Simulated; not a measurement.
# Vibrational spectrum of crystalline MgS

MgS in the cubic space group Fm3̄m, with a = 5.152 Å. The plot shows phonons computed with PBE+D3(BJ) in Quantum ESPRESSO and phonopy by finite displacements in a 3 × 3 × 3 supercell, at the computed lattice constants. The density of states beside it is slightly smoothed.

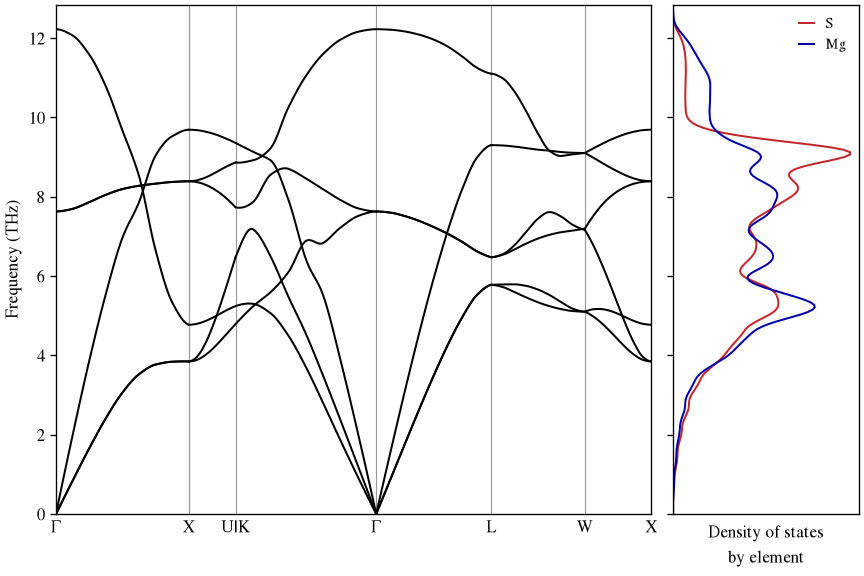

The primitive cell holds two atoms, which makes six branches: three acoustic ones and three optical ones. The top of the dispersion is 12.23 THz, reached at Γ. Half of the modes lie below 7.05 THz. Along Γ–X, for example, the two lowest branches coincide: they are the transverse acoustic pair, which reaches 3.85 THz at X. The slopes of the acoustic branches next to Γ give speeds of sound towards X of 3.4 km/s for the two transverse waves and 8.2 km/s for the longitudinal one. Close to Γ the long-range electric field of the longitudinal optical vibrations matters: towards X the highest mode starts at 12.23 THz, while without that field no zone-centre mode would lie above 7.63 THz.

Measured cost of this study's runs, whether or not they are used above (PBE+D3(BJ), MgS, cutoff 45 Ry), on shared hosts:

| program | run | atoms | k-mesh | supercell | hardware | runs | wall time |
| --- | --- | --- | --- | --- | --- | --- | --- |
| Quantum ESPRESSO's pw.x | SCF | 2 | 6×6×6 | – | 4 MPI ranks of Intel Xeon 6975P-C (Granite Rapids) | 1 | 2.2 s |
| Quantum ESPRESSO's pw.x | cell relaxation | 2 | 8×8×8 | – | 4 MPI ranks of Intel Xeon 6975P-C (Granite Rapids) | 1 | 8.2 s |
| Quantum ESPRESSO's pw.x | SCF | 2 | 8×8×8 | – | 4 MPI ranks of Intel Xeon 6975P-C (Granite Rapids) | 1 | 2.9 s |
| Quantum ESPRESSO's d3hess.x | Hessian of the dispersion term | 2 | 8×8×8 | – | 1 thread of Intel Xeon 6975P-C (Granite Rapids) | 1 | 1.8 s |
| Quantum ESPRESSO's ph.x | phonons by linear response | 2 | 8×8×8 | – | 4 MPI ranks of Intel Xeon 6975P-C (Granite Rapids) | 1 | 30 s |
| Quantum ESPRESSO's pw.x | SCF | 54 in the unit cell | 2×2×2 | 3×3×3 | 2 MPI ranks of Intel Xeon 6975P-C (Granite Rapids) | 2 | 16 min each |

Each time is that of one step. Some steps read the files of earlier runs, which need not all be listed here.

[This study's Quantum ESPRESSO runs used version 7.5.]
